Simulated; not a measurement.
## C_S in MgSc2S4 (Fd-3m): charge-transition levels and formation energies

Aim: at which Fermi levels does C_S in MgSc2S4 (Fd-3m) change its charge? The model is a cell of 56 host atoms with 1 S taken out and 1 C put in.

Calculated with an electronic-structure code; place-levels on PBEsol runs: charge-transition levels and formation energies with image-charge correction and potential alignment at the atomic sites.

## 1. Starting point

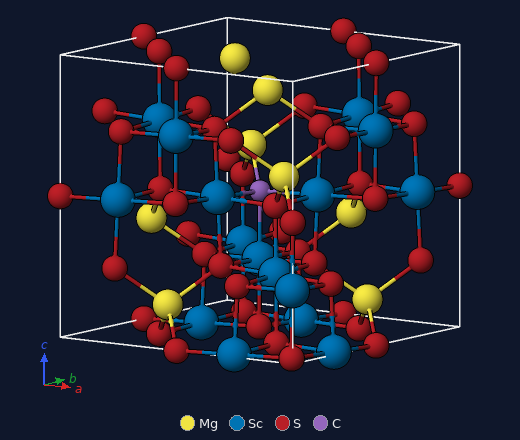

Start, viewed from a free direction; magnesium yellow, scandium blue, sulfur red, carbon purple. Bonds to atoms that aren't drawn are left out. Some periodic images of atoms are drawn too.

The cell holds 56 atoms: 8 Mg, 16 Sc, 31 S and 1 C. Cell: a = 10.581 Å, b = 10.581 Å, c = 10.581 Å, α = 90.0°, β = 90.0°, γ = 90.0°. It derives from MgSc2S4 (space group Fd-3m). Nearest the centre at fractional (0.383, 0.617, 0.617): C26 at 0.00 Å, Mg6 at 2.44 Å, Sc12 at 2.56 Å, Sc13 at 2.56 Å, Sc18 at 2.56 Å, S55 at 3.50 Å, S41 at 3.50 Å, S40 at 3.50 Å.

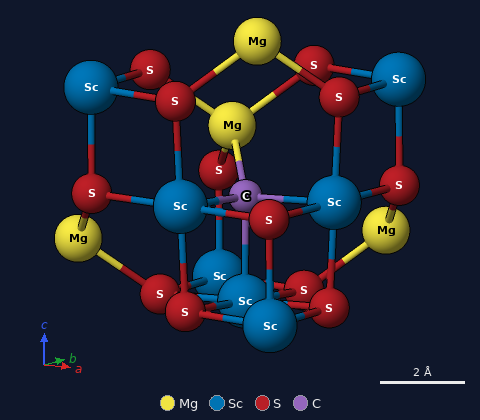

The atoms within 5 Å of the centre.

The host's dielectric constants go in as inputs: 6.61 for the electrons alone, 15.67 with the ions, from a response run on this crystal (DFPT, PBEsol) at that run's own cell.

The cell's shortest repeat is 10.6 Å.

## 2. The runs of each charge state

A transition level is the Fermi level at which two charge states cost the same, so each charge needs its own total energy, at its own relaxed structure.

Random displacements of about 0.05 Å break the site symmetry at the start, so that the relaxation can reach a distorted minimum if there is one. Forces are taken at one point at (¼, ¼, ¼). The cell holds 2 electrons more than the neutral one, with a uniform background that keeps it neutral on the whole.

The sampling was tested on the host first: at the k-points planned (1x1x1 shifted 0.25 0.25 0.25) its energy lies 0.000 eV an atom from the dense-mesh value, under the bound of 0.02 eV set for this test; that bounds the host's error, not the defect's.

One of the inputs; charge, spin and start change from state to state.

Input file qm2.relax/input.yaml:

```yaml
crystal:
  lattice:
    - [10.58071308, 0.0, 0.0]
    - [0.0, 10.58071308, 0.0]
    - [0.0, 0.0, 10.58071308]
  atoms:
    - { symbol: Mg, position: [0.0, 0.0, 0.0] }
    - { symbol: Mg, position: [0.0, 0.5, 0.5] }
    - { symbol: Mg, position: [0.5, 0.0, 0.5] }
    - { symbol: Mg, position: [0.5, 0.5, 0.0] }
[... 1 atom line left out ...]
    - { symbol: Mg, position: [0.25, 0.75, 0.75] }
[... 5 atom lines left out ...]
    - { symbol: Sc, position: [0.625, 0.625, 0.625] }
    - { symbol: Sc, position: [0.375, 0.375, 0.625] }
[... 4 atom lines left out ...]
    - { symbol: Sc, position: [0.375, 0.625, 0.375] }
[... 7 atom lines left out ...]
    - { symbol: C, position: [0.38308278, 0.61691722, 0.61691722] }
[... 2 atom lines left out ...]
    - { symbol: S, position: [0.36691722, 0.36691722, 0.86691722] }
    - { symbol: S, position: [0.36691722, 0.86691722, 0.36691722] }
[... 7 atom lines left out ...]
    - { symbol: S, position: [0.11691722, 0.61691722, 0.88308278] }
[... 1 atom line left out ...]
    - { symbol: S, position: [0.61691722, 0.61691722, 0.38308278] }
    - { symbol: S, position: [0.38308278, 0.38308278, 0.38308278] }
    - { symbol: S, position: [0.38308278, 0.88308278, 0.88308278] }
[... 2 atom lines left out ...]
    - { symbol: S, position: [0.13308278, 0.36691722, 0.63308278] }
[... 2 atom lines left out ...]
    - { symbol: S, position: [0.63308278, 0.86691722, 0.63308278] }
[... 1 atom line left out ...]
    - { symbol: S, position: [0.13308278, 0.63308278, 0.36691722] }
[... 1 atom line left out ...]
    - { symbol: S, position: [0.63308278, 0.63308278, 0.86691722] }
[... 1 atom line left out ...]
    - { symbol: S, position: [0.11691722, 0.88308278, 0.61691722] }
    - { symbol: S, position: [0.61691722, 0.38308278, 0.61691722] }
    - { symbol: S, position: [0.61691722, 0.88308278, 0.11691722] }
  host:
    repeats: [1, 1, 1]
    atoms:
      - { symbol: Mg, position: [0.0, 0.0, 0.0] }
      - { symbol: Mg, position: [0.0, 0.5, 0.5] }
      # ... 54 more atoms of the perfect host
total_charge: -2
basis:
  ecutwfc: 420
  xc_grid: 2
hamiltonian:
  xc: pbesol
kpoints:
  mp_grid: { grid: [1, 1, 1], shift: [0.25, 0.25, 0.25] }
scf:
  occupations: { method: fixed }
  max_iter: 60
output:
  forces: true
  charged_corrections:
    epsilon: 6.61
    static_epsilon: 15.67
    defect_position: [0.383083, 0.616917, 0.616917]
relax:
  f_tol: 0.02
  max_steps: 80
  random_displacement: { amplitude: 0.05, seed: 5921 }
checkpoint:
  write: "../qm2.relax.run"
  compress: false
  write_wavefunctions: true
  write_every: 100000
```

Launch:

```console
$ dft run input.yaml --threads 4 --pin off --max-ram 7536MiB --backend cpu --events-out ev --progress --plain --runs-dir out
```

The relaxed structure is kept and the sampling changed to a 2×2×2 shifted mesh.

The run of this state that the levels use, under PBEsol:

Input file qm2.point/input.yaml:

```yaml
crystal:
  checkpoint: "../qm2.relax.run"
  host: checkpoint
total_charge: -2
basis:
  ecutwfc: 420
  xc_grid: 2
hamiltonian:
  xc: pbesol
kpoints:
  mp_grid: { grid: [2, 2, 2], shift: [0.5, 0.5, 0.5] }
scf:
  occupations: { method: fermi_dirac, width: 0.01 }
  max_iter: 60
output:
  forces: true
  eigenvalues: true
  charged_corrections:
    epsilon: 6.61
    static_epsilon: 15.67
    defect_position: [0.383083, 0.616917, 0.616917]
  eigenstates: { localisation: true }
  populations: true
checkpoint:
  read: "../qm2.relax.run"
  write: "../qm2.point.run"
  compress: false
  write_wavefunctions: false
  write_every: 100000
```

Relaxations under PBEsol at one point at (¼, ¼, ¼); times on 4 threads of Intel Xeon 6975P-C (Granite Rapids), shared host:

| charge | moment (μB) | occupations | outcome | steps | largest displacement against the far atoms (Å) | time |
| --- | --- | --- | --- | --- | --- | --- |
| −2 | 0 | fixed | converged | 8 | 0.54 | 75 s |
| −1 | 1 | fixed | converged | 7 | 0.45 | 2.3 min |
| 0 | 0 | fixed | not converged | - | - | 33 s |
| 0 | 0 | fermi-dirac | converged | 7 | 0.46 | 1.7 min |
| 0 | 2 | fixed | converged | 6 | 0.34 | 1.9 min |

Single points under PBEsol at a 2×2×2 shifted mesh; times on 4 threads of Intel Xeon 6975P-C (Granite Rapids), shared host:

| charge | moment (μB) | occupations | outcome | time |
| --- | --- | --- | --- | --- |
| −2 | 0 | fermi-dirac | converged | 53 s |
| −1 | 1 | fermi-dirac | converged | 2.1 min |
| 0 | 0 | fermi-dirac | converged | 89 s |
| 0 | 2 | fermi-dirac | converged | 2.6 min |

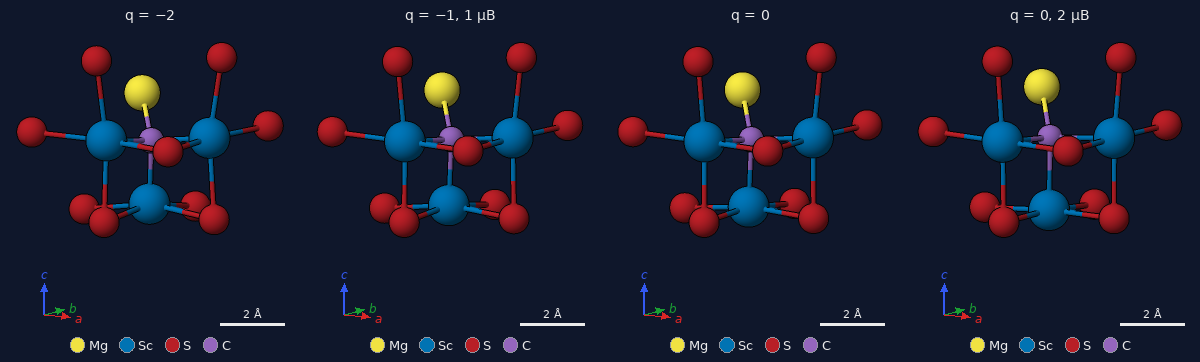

The structures near the centre after relaxation with PBEsol, by charge.

Distances (Å) from C26 to the nearest atoms after relaxation with PBEsol:

| charge | moment (μB) | 1. | 2. | 3. | 4. | 5. | 6. |
| --- | --- | --- | --- | --- | --- | --- | --- |
| −2 | 0 | Sc 2.11 | Sc 2.11 | Sc 2.11 | Mg 2.14 | S 3.29 | S 3.29 |
| −1 | 1 | Sc 2.18 | Sc 2.19 | Mg 2.21 | Sc 2.24 | S 3.30 | S 3.30 |
| 0 | 0 | Sc 2.22 | Sc 2.22 | Mg 2.22 | Sc 2.26 | S 3.29 | S 3.29 |
| 0 | 2 | Mg 2.25 | Sc 2.35 | Sc 2.35 | Sc 2.36 | S 3.37 | S 3.37 |

## 3. Levels against the band edges, PBEsol

A charged cell interacts with its images and the background, and its potential has another zero than the host's. place-levels removes the first by a point-charge model, screened by the static dielectric constant since the ions have relaxed around the charge, and the second by comparing potentials at atoms far from the defect.

The host is a run of the defect-free crystal in the same cutoffs, grids and k-points, so that basis and sampling errors cancel in part in the differences. Its band edges come from a run of the primitive cell that searches the zone for them. Chemical potentials are energies per atom of S (S12 rings, Pnnm, not the stable S8 form) and C (diamond), run with the same functional and cutoff. Carbon is taken as diamond, which semilocal functionals can put about 0.1 eV an atom over graphite.

Input file levels.point.yaml:

```yaml
host:
  run: host.point.run
  levels_from: { run: edges.point.run }
states: [qm2.point.run, qm1_M1.point.run, q0.point.run, q0_M2.point.run]
geometry_from:
  qm2.point.run: qm2.relax.run
  qm1_M1.point.run: qm1_M1.relax.run
  q0.point.run: q0.relax_smeared.run
  q0_M2.point.run: q0_M2.relax.run
  host.point.run: host.relax.run
chemical_potentials:
  S:
    energy: -884.879081
    dataset: "<sha256 of the dataset>"
  C:
    energy: -246.667945
    dataset: <sha256 of the dataset>
epsilon: 6.61
static_epsilon: 15.67
vertical:
  - { from: qm2.point.run, to: qm2.point_neutral.run }
  - { from: qm1_M1.point.run, to: qm1_M1.point_neutral.run }
```

Launch:

```console
$ dft place-levels levels.point.yaml -- --threads 4 --pin off --max-ram 7536MiB
```

Numbers of over 12 decimals in the logs are rounded to 6 here.

Output:

```text
[... repeated set-up lines and file paths are left out, and long positions are rounded to six places ...]
(0/-1) 0.448 eV above the valence edge, 1.016 eV under the conduction edge
(-1/-2) 0.766 eV above the valence edge, 0.698 eV under the conduction edge
formation energy of charge 0: +6.479 eV with the Fermi level at the valence edge
formation energy of charge -1: +6.927 eV with the Fermi level at the valence edge
formation energy of charge -2: +7.693 eV with the Fermi level at the valence edge
vertical -2 to 0: no energy, since no alignment is typed
  the change from vertical[0].from (qm2.point.run) to vertical[0].to (qm2.point_neutral.run): by its potential at epsilon 6.61 it stands at 0.393 0.606 0.607, with an rms radius of about 4.4 Å (2.6 2.6 2.6 Å across the planes of the cell's vectors); [...]
vertical -1 to 0: no energy, since no alignment is typed
  the change from vertical[1].from (qm1_M1.point.run) to vertical[1].to (qm1_M1.point_neutral.run): by its potential at epsilon 6.61 it stands at 0.339 0.616 0.609, with an rms radius of about 5.1 Å (3.1 2.9 2.9 Å across the planes of the cell's vectors); [...]
  edges by pbesol of host.levels_from (edges.point.run), its mesh sampled to repeats of 37.41 Å (the valence edge +0.133 eV and the conduction edge -0.382 eV from those of the host's own run), gap 1.464 eV; the host is sampled to repeats of 29.93 Å
  the defect's cells are sampled to repeats of 29.93 Å, like sampling
  charge 0: +0.000 eV for its dipole among its images, +0.000 omitted
  charge -1: -76846.0656 eV with its correction of +0.221 eV, at epsilon 15.67, aligned at sites: -0.0977 eV, mean over 29 atomic sites at or beyond 5.29 Å from the defect at [0.3831, 0.6169, 0.6169], with +0.000152 for the charge's moments and without [...]
  charge -2: -76839.3731 eV with its correction of +0.673 eV, at epsilon 15.67, aligned at sites: -0.0903 eV, mean over 29 atomic sites at or beyond 5.29 Å from the defect at [0.3831, 0.6169, 0.6169], with +0.000000 for the charge's moments and without [...]
  charge 0: states[2] (q0.point.run) stands 0.322 eV higher, with a moment of 0.00 μB against 2.00
  states[2] (q0.point.run): levels filled in part (TS 0.010 eV): its energy is of no whole electron's
  of states[1] (qm1_M1.point.run): it parts from the run at its places by a charge that spreads by about 3.1 Å along one vector (1.8 Å or more is wide), by its potential at epsilon 6.61, taken for that of held ions (one typed too small widens it), where the [...]
  of states[0] (qm2.point.run): it parts from the run at its places by a charge that spreads by about 2.6 Å along one vector (1.8 Å or more is wide), by its potential at epsilon 6.61, taken for that of held ions (one typed too small widens it), where the cell [...]
  of states[2] (q0.point.run): its displacements don't fall off away from the defect: farther atoms stand 0.016 Å off the host's places. [...]
  of vertical[0].from (qm2.point.run): its displacements don't fall off away from the defect: farther atoms stand 0.02 Å off the host's places. [...]
  vertical[0].to (qm2.point_neutral.run): levels filled in part (TS 0.014 eV): its energy is of no whole electron's
  of vertical[0].to (qm2.point_neutral.run): its displacements don't fall off away from the defect: farther atoms stand 0.02 Å off the host's places. [...]
  of vertical[1].from (qm1_M1.point.run): its displacements don't fall off away from the defect: farther atoms stand 0.014 Å off the host's places. [...]
  vertical[1].to (qm1_M1.point_neutral.run): levels filled in part (TS 0.011 eV): its energy is of no whole electron's
  of vertical[1].to (qm1_M1.point_neutral.run): its displacements don't fall off away from the defect: farther atoms stand 0.014 Å off the host's places. [...]
```

Wall time 0.5 s (4 threads of Intel Xeon 6975P-C (Granite Rapids), shared host).

Levels between the charges placed, in eV above the valence top:

|  | gap (eV) | (0/−1) | (−1/−2) |
| --- | --- | --- | --- |
| PBEsol | 1.46 | 0.45 | 0.77 |

Corrections by state:

| charge | moment (μB) | image terms and alignment (eV) | band filling (eV) | ε used | over the lowest of its charge, as the program ranks them, band filling apart (eV) |
| --- | --- | --- | --- | --- | --- |
| 0 | 2.0 | 0.000 | - | - | 0.000 |
| −1 | 1.0 | 0.221 | - | 15.67 | 0.000 |
| −2 | 0.0 | 0.673 | - | 15.67 | 0.000 |
| 0 | 0.0 | 0.000 | - | - | 0.322 |

The charged structures listed were also run neutral, and place-levels reads from each pair, by the potential or the spins, how wide the charge is by which they differ; that can be the carrier of either run.

| charge | rms radius (Å) | spread where it is widest against the cell (Å) | wide from (Å) | reading |
| --- | --- | --- | --- | --- |
| −1 | 5.1 | 3.07 | 1.83 | wide |
| −2 | 4.4 | 2.57 | 1.83 | wide |

The neutral runs of these pairs need not share the spin of the lowest neutral state, and very wide values only mean spread over the cell.

From the program's caveats on the states, each cut to its opening words:

- charge −1 (1 μB): it parts from the run at its places by a charge that spreads by about 3.1 Å along one vector (1.8 Å or more is wide), by its potential at epsilon 6.61, taken [...]
- charge −1 (1 μB): its displacements don't fall off away from the defect: farther atoms stand 0.014 Å off the host's places
- charge −2: it parts from the run at its places by a charge that spreads by about 2.6 Å along one vector (1.8 Å or more is wide), by its potential at epsilon 6.61, taken [...]
- charge −2: its displacements don't fall off away from the defect: farther atoms stand 0.02 Å off the host's places
- charge 0: its displacements don't fall off away from the defect: farther atoms stand 0.016 Å off the host's places

Chemical potentials of the elements' reference phases, run alike. Formation energy by charge state (elemental references; gap 1.46 eV):

| charge | at valence top (eV) | at conduction bottom (eV) | correction included (eV) |
| --- | --- | --- | --- |
| 0 | 6.48 | 6.48 | 0.00 |
| −1 | 6.93 | 5.46 | 0.22 |
| −2 | 7.69 | 4.77 | 0.67 |

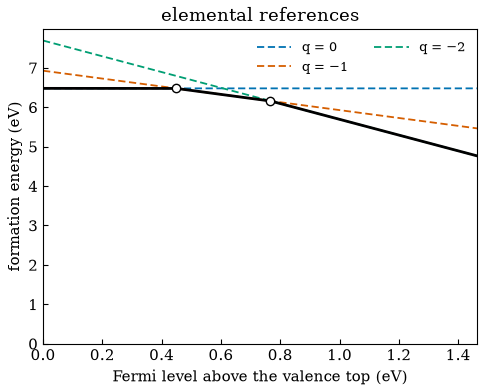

Formation energy against Fermi level; the thick line follows the lowest charge state and circles mark the transition levels.

## 4. Outcome

| Item | Value |
| --- | --- |
| gap of the host | 1.46 eV (PBEsol) |
| level (0/minus 1) | 0.45 eV above the valence top |
| level (minus 1/minus 2) | 0.77 eV above the valence top |
| lowest of the charges placed, just above the valence top (0.02 eV) | 0 |
| lowest of the charges placed, just below the conduction bottom (0.02 eV) | −2 |
| lowest formation energy at mid-gap of the charges run, elemental references | 6.20 eV |

Of the charges placed (−2, −1 and 0), the lowest changes at 0.45 eV (0/−1) and 0.77 eV (−1/−2) above the valence top, in a gap of 1.46 eV. Charges above 0 and below −2 were not placed, so these runs say nothing of levels that involve them. States placed: 0 at 2 μB and 0 μB; −1 at 1 μB; −2 at 0 μB. Other spin states or structures, where not listed, weren't placed. C is taken at its element; compounds, which aren't counted here, bound the chemical potentials and would shift these formation energies. What this leaves open: PBEsol makes the gap too small and tends to spread out bound carriers; force components of up to 0.12 eV/Å remain in a run at the final settings.

[Logs are printed without paths, hosts, clocks, repeated set-up lines and the standing remarks that a program may print on its own settings, such as how far it seeks lower states.]

[Hosts, paths, dates, database ids (printed as entryN), source tags and the programs' standing remarks are cut or masked in the printed files.]

[Where a table of states has a column of steps, it counts the stored structures, which are thinned; the runs took as many ionic steps or more.]

[A defect's name tells the site on which it was built; relaxed atoms can leave that site.]

[For some hosts the program warned that the k-mesh of the response run may be too coarse for force constants and the static dielectric constant; such warnings are not shown here.]
